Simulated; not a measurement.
Run report: C, single-point calculation

The run: single-point calculation of C (slab, 8 atoms in the cell). Method and program: DFT, PBE, dispersion d3bj, plane waves, PAW, no spin polarisation.

The structure derives from an entry of the Crystallography Open Database.

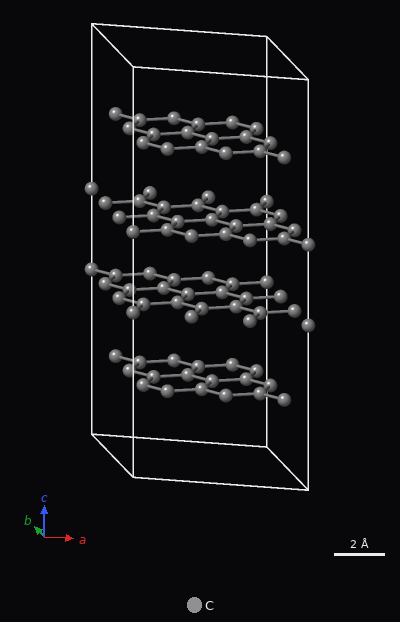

The structure as given in the input (ball-and-stick view of the 3 × 3 repeat of the cell, with the vacuum cut short, seen slightly off an axis). An atom can appear more than once, as a periodic image. Near neighbours in the periodic cell (some may lie outside the picture): C has 3 C at 1.42 Å.

## Results in brief

```csv
quantity,value
outcome,converged
electrons treated,32
free energy,−2008.5274 eV
Fermi energy,0.775 eV
gap on the k-point mesh,none (metallic)
largest force (length of the vector),0.017 eV/Å
hardware,"2 threads of Intel Xeon (Granite Rapids), 192 GiB of memory available, shared host"
wall time,3.9 s (CPU time 7.4 s)
peak memory,0.47 GiB
```

## Notes

Settings chosen away from the usual ones: scf.occupations.width set to 0.1 (from 0.05); basis.ecutwfc set to 400 eV (from 420); scf.n_extra_bands set to 32. These settings are looser than, or depart from, a standard set-up, so the numbers are not reference values for this system. Warnings of the run: the cutoff is below the recommended one.

## Input
```yaml
crystal:
  lattice:
    - [2.4650495082, 0.0, 0.0]
    - [-1.2325247541, 2.1347954957, 0.0]
    - [0.0, 0.0, 29.9494254249]
  atoms:
    - { symbol: C, position: [0.6666666667, 0.3333333333, 0.5198918839] }
    - { symbol: C, position: [0.3333333333, 0.6666666667, 0.5199497211] }
    - { symbol: C, position: [0.3333333333, 0.6666666667, 0.6319606107] }
    - { symbol: C, position: [0.0, 0.0, 0.6320185148] }
    - { symbol: C, position: [0.0, 0.0, 0.7441185098] }
    - { symbol: C, position: [0.6666666667, 0.3333333333, 0.7441720049] }
    - { symbol: C, position: [0.6666666667, 0.3333333333, 0.8565924555] }
    - { symbol: C, position: [0.3333333333, 0.6666666667, 0.856614669] }
basis:
  ecutwfc: "400 eV"
kpoints:
  mp_grid: { grid: [12, 12, 1] }
hamiltonian:
  xc: pbe
  dispersion: d3bj
scf:
  occupations: { method: gaussian, width: 0.1 }
  n_extra_bands: 32
output:
  forces: true
  eigenvalues: true
  stress: true
efield:
  axis: 3
  dipole_correction: true
  ramp_width: 0.04
```

Command:
```bash
dft run input.yaml --threads 2 --pin off --max-ram 5120MiB --backend cpu --events-out ev --progress --plain --runs-dir out
```

## Log
```
Warning: basis.ecutwfc = 400 eV is below the records' recommended 420 eV, and the density's cutoff is lower with it unless basis.ecutrho_ratio is high enough to keep the records' density cutoff: compare with a run at a higher cutoff
scf.n_extra_bands = 32 over 16 filled bands (N_el = 32.0): the run solves 48 bands
Engine: dft, x86_64-unknown-linux-gnu
Pseudopotentials: kind: paw
Pseudopotential: C, paw, valence charge 4, recommended cutoff 420 eV (normal), C.paw
Functional definition: PBE
  parameter kappa = 0.804
  parameter beta = 0.06672455060314922
  exchange = pbe_x(kappa = kappa, mu = beta*pi^2/3)
  correlation = pbe_c(beta = beta)
Crystal: 8 atoms, lattice volume = 157.605 Å³
Basis set: ecut = 400 eV, 2743 PW (Γ), exchange–correlation on 36×36×400 points (8 copies of the dense FFT grid, shifted against one another)
Bands: 48, of which v1, the nominal top of the filled ones, is band 16 counted from 1 (15 counted from 0)
Symmetry: 6 space group operations
Space group: P3m1 (ITA 156), of the structure as read, at distance tolerance 5.4e-5 Å
k-points: 19 of 144 (time reversal used)
Non-local potential: C, projectors of the file, l = 0: 2, l = 1: 2, l = 2: 1
PAW form: soft (Blöchl's): semilocal exchange-correlation on the pseudo side does not see the compensation charge
PAW one-centre angular grid: C, 110 points (default); XC on 64 Gauss nodes
Initial density: superposition of atomic densities (neutral atoms: chi_scale 0, normalization atom), corrected by the library's trained network
Initial wavefunctions: pseudopotential atomic-orbital guess
Functional: x = pbe(κ = 0.804, μ = 0.2195149727645171), c = pbe(β = 0.06672455060314922)
SCF iter   1: F=—  HF=-2008.525495 eV  |F-HF|=—  |Δ(HF+E_count)|=         —  Δρ=2.06e-3  dr2=6.81e-3  ethr=1.77e-3  p=-0.000 e·Å  D=-1.26e-4 V/Å  ΔV_dip=0.00 eV  dr2_dipole=5.00e-5  V_vac-E_F(+/−)=4.52/4.52 eV  ⟨swp⟩=5.9  Hψ=4539  notcnv=0  defer=200
efield: sawtooth ramp at fractional position 0.1683 (placed from the atoms, in the widest stretch of the axis that holds none; the zero of the levels goes with the place), width 0.0400; the density the first Hamiltonian is built on has a dipole p = -0.000 e·Å; the dipole correction subtracts the counter field D = -1.26e-4 V/Å, which shifts the + side's vacuum level by +0.00 eV against the − side's; the planar-averaged density in the ramp window peaks in size at 1.2e-5 e/Å³
preconditioner: auto → LDOS  [metal: Δε(μ)=0.010 eV  Ē_g=20.694 eV  σ=0.100 eV  W_gap=0.06  n_scr=18 (ndim 8)  ℏωp=16.7 eV  f_vac=0.544  D(μ)=0.31/eV (n_scr^D=4)  β→1.0]
SCF iter   2: F=—  HF=-2008.528220 eV  |F-HF|=—  |Δ(HF+E_count)|=   2.73e-3  Δρ=7.90e-4  dr2=3.26e-3  ethr=2.13e-5  p=-0.000 e·Å  D=-1.26e-4 V/Å  ΔV_dip=0.00 eV  dr2_dipole=2.84e-7  V_vac-E_F(+/−)=4.20/4.19 eV  ⟨swp⟩=2.0  Hψ=1431  notcnv=0  defer=429
SCF iter   3: F=—  HF=-2008.527565 eV  |F-HF|=—  |Δ(HF+E_count)|=   6.55e-4  Δρ=3.87e-4  dr2=1.00e-3  ethr=1.02e-5  p=0.000 e·Å  D=2.90e-4 V/Å  ΔV_dip=-0.01 eV  dr2_dipole=2.96e-7  V_vac-E_F(+/−)=4.30/4.31 eV  ⟨swp⟩=2.5  Hψ=793  notcnv=0  defer=429
SCF iter   4: F=—  HF=-2008.527404 eV  |F-HF|=—  |Δ(HF+E_count)|=   1.61e-4  Δρ=1.36e-4  dr2=9.41e-5  ethr=3.14e-6  p=0.000 e·Å  D=3.74e-5 V/Å  ΔV_dip=-0.00 eV  dr2_dipole=2.52e-10  V_vac-E_F(+/−)=4.28/4.28 eV  ⟨swp⟩=2.2  Hψ=508  notcnv=0  defer=429
SCF iter   5: F=—  HF=-2008.527399 eV  |F-HF|=—  |Δ(HF+E_count)|=   4.65e-6  Δρ=5.55e-5  dr2=2.33e-6  ethr=2.94e-7  p=0.000 e·Å  D=3.03e-5 V/Å  ΔV_dip=-0.00 eV  dr2_dipole=7.68e-9  V_vac-E_F(+/−)=4.28/4.28 eV  ⟨swp⟩=2.1  Hψ=773  notcnv=0  defer=415
SCF iter   6: F=—  HF=-2008.527413 eV  |F-HF|=—  |Δ(HF+E_count)|=   1.39e-5  Δρ=1.43e-5  dr2=3.95e-7  ethr=7.29e-9  p=0.000 e·Å  D=5.92e-5 V/Å  ΔV_dip=-0.00 eV  dr2_dipole=2.43e-13  V_vac-E_F(+/−)=4.28/4.28 eV  ⟨swp⟩=2.5  Hψ=756  notcnv=0  defer=415
iter 7 met the thresholds in force, and the SCF goes on: an eigenvalue changes by 22.27 meV, over its tolerance of 10.00 meV (output.eigenvalues, Limitations)
SCF iter   7: F=-2008.527414 eV  HF=-2008.527414 eV  |F-HF|=1.98e-7  |Δ(HF+E_count)|=   7.40e-7  Δρ=4.02e-6  dr2=3.08e-8  ethr=3.13e-10  p=0.000 e·Å  D=4.03e-5 V/Å  ΔV_dip=-0.00 eV  dr2_dipole=1.26e-10  V_vac-E_F(+/−)=4.28/4.28 eV  ⟨swp⟩=20.8  Hψ=7990  notcnv=0
SCF iter   8: F=-2008.527414 eV  HF=-2008.527414 eV  |F-HF|=6.50e-8  |Δ(HF+E_count)|=   1.47e-7  Δρ=1.63e-6  dr2=2.25e-9  ethr=9.64e-11  p=0.000 e·Å  D=4.09e-5 V/Å  ΔV_dip=-0.00 eV  dr2_dipole=1.98e-12  V_vac-E_F(+/−)=4.28/4.28 eV  ⟨swp⟩=7.1  Hψ=4127  notcnv=0
SCF 1 converged in 8 iterations: F = -2008.527414 eV  dr2 = 2.25e-9
  greatest PAW one-centre occupation: 0.673 electrons in one spin orbital (limit 2), on the C atom at site 1 (counted from 0), in its partial waves of l = 0
SCF converged after 8 iterations
an eigenvalue changed by more than its tolerance at an iteration that met the thresholds in force, so the SCF went on 1 time: the last check found none over its tolerance
Free energy (F): -2008.527414 eV
Harris-Foulkes:  -2008.527414 eV  (|F-HF|=6.50e-8)
Internal energy: -2008.525847 eV  (E = F + TS)
E sigma→0 (E₀):  -2008.526630 eV
Entropy (-TS):   -0.001567 eV (-0.196 meV/atom)
Fermi energy:    0.774956 eV
Dipole field:    D = 0.000043 V/Å  (p = 0.000037 e·Å, saw-weighted, corrected)
Work function:   Φ+ = 4.2761 eV   Φ− = 4.2774 eV
Levels:          The Fermi level and band energies are counted from a zero that moves with the ramp; work functions are not
--- Per-component energies (eV) ---
  E_band       = -267.678435
  E_kinetic    = 727.543613
  E_local      = -29077.508949  (includes V_loc(G=0)·N_el)
  E_nonlocal   = 218.125230
  E_hartree    = 14197.042557
  E_xc         = -384.113345
  E_vxc        = -475.591550  (∫ρ·V_xc dr)
  E_paw        = -794.668199  (= ΣΔE_a)
  E_vpaw       = -54.333755  (= ΣTr[D̂ρ^β])
  E_aug_tail   = 0.000108  (compensation charges beyond the density's cutoff)
  E_efield     = 0.000000  (sawtooth field / dipole correction)
  E_vefield    = 0.000004  (∫n·V_field dr)
  E_ewald      = 13106.152571
  E_disp       = -1.099433  (pairwise vdW)
  E_smearing   = -0.001567  (= −TS)
  E_closure    = 0.000000  (closes the sum)
  Σ components = -2008.527414   (vs F -2008.527414, Δ=0.00e0)
--- Forces (eV/Å), atoms counted from 1 ---
  atom   1  C      0.00000000     0.00000000     0.01445731
  atom   2  C      0.00000000    -0.00000000    -0.01732673
  atom   3  C      0.00000000     0.00000000     0.00506650
  atom   4  C      0.00000000    -0.00000000    -0.00017114
  atom   5  C      0.00000000     0.00000000     0.00025906
  atom   6  C      0.00000000    -0.00000000    -0.00127244
  atom   7  C      0.00000000     0.00000000    -0.00214269
  atom   8  C      0.00000000    -0.00000000     0.00112576
  max |Σ_I F_I| component: 4.37e-6 eV/Å
--- Stress (GPa, compression-positive) ---
        0.025788      -0.000000       0.000000
        0.000000       0.025788       0.000000
        0.000000       0.000000      -0.006080
  P = ⅓ Tr σ = 0.0152 GPa (0.152 kbar)
--- Band table (eV; the first three rows and the last of 19) ---
  k-point 0: bands = ["-18.8639", "-18.7908", "-18.6997", "-18.6242", "-7.5879", "-7.1444", "-6.5528", "-6.0193", "-2.2603", "-2.2603", "-2.2567", "-2.2567", "-2.2507", "-2.2507", "-2.2446", "-2.2446", "4.3096", "4.3952", "5.1694", "5.8034", "5.8183", "6.9166", "7.2406", "8.5075", "8.9950", "9.1076", "9.1076", "9.1205", "9.1205", "9.1372", "9.1372", "9.1508", "9.1508", "10.3606", "10.9976", "12.1266", "12.1761", "12.2405", "12.2937", "12.7698", "13.1884", "13.2439", "13.3057", "13.3530", "14.4836", "16.6036", "18.5144", "20.6155"]
  k-point 1: bands = ["-18.6987", "-18.6263", "-18.5361", "-18.4613", "-7.3874", "-6.9463", "-6.3587", "-5.8293", "-2.9178", "-2.9105", "-2.9002", "-2.8907", "-2.6031", "-2.5972", "-2.5883", "-2.5803", "4.5302", "4.6173", "5.3953", "6.0233", "6.0291", "7.1359", "7.4458", "8.7060", "9.1018", "9.1644", "9.2150", "9.2308", "9.2870", "9.8015", "9.8145", "9.8305", "9.8440", "10.5494", "11.2160", "11.5493", "11.6082", "11.6851", "11.7491", "12.9812", "13.4866", "13.5448", "13.6105", "13.6609", "14.7009", "16.8150", "18.7278", "20.7477"]
  k-point 2: bands = ["-18.2048", "-18.1345", "-18.0471", "-17.9746", "-6.7905", "-6.3577", "-5.7824", "-5.2654", "-4.5706", "-4.5560", "-4.5363", "-4.5191", "-3.4022", "-3.3935", "-3.3813", "-3.3705", "5.1915", "5.2826", "6.0723", "6.6408", "6.7022", "7.7916", "8.0506", "9.0306", "9.0947", "9.1432", "9.2034", "9.3882", "9.8489", "9.9980", "10.0922", "10.1982", "10.2954", "11.1227", "11.6402", "11.6525", "11.6677", "11.6807", "11.8683", "13.6105", "14.4117", "14.4994", "14.5999", "14.6762", "15.3461", "17.4367", "19.3487", "20.9573"]
  k-point 18: bands = ["-11.8671", "-11.8664", "-11.8659", "-11.8181", "-11.8176", "-11.7739", "-11.7725", "-11.7724", "-9.7853", "-9.7847", "-9.7840", "-9.7839", "0.4320", "0.4385", "0.4457", "0.7749", "0.7750", "1.0989", "1.1043", "1.1116", "11.2991", "11.3124", "11.3128", "11.4256", "13.3234", "13.3244", "13.5330", "13.9897", "13.9904", "14.2079", "14.8965", "14.8993", "15.3395", "15.7866", "15.7873", "15.8262", "15.9339", "15.9353", "16.0961", "16.2132", "16.2159", "16.4323", "16.4325", "16.4630", "16.9927", "17.0604", "17.0613", "17.7513"]
```
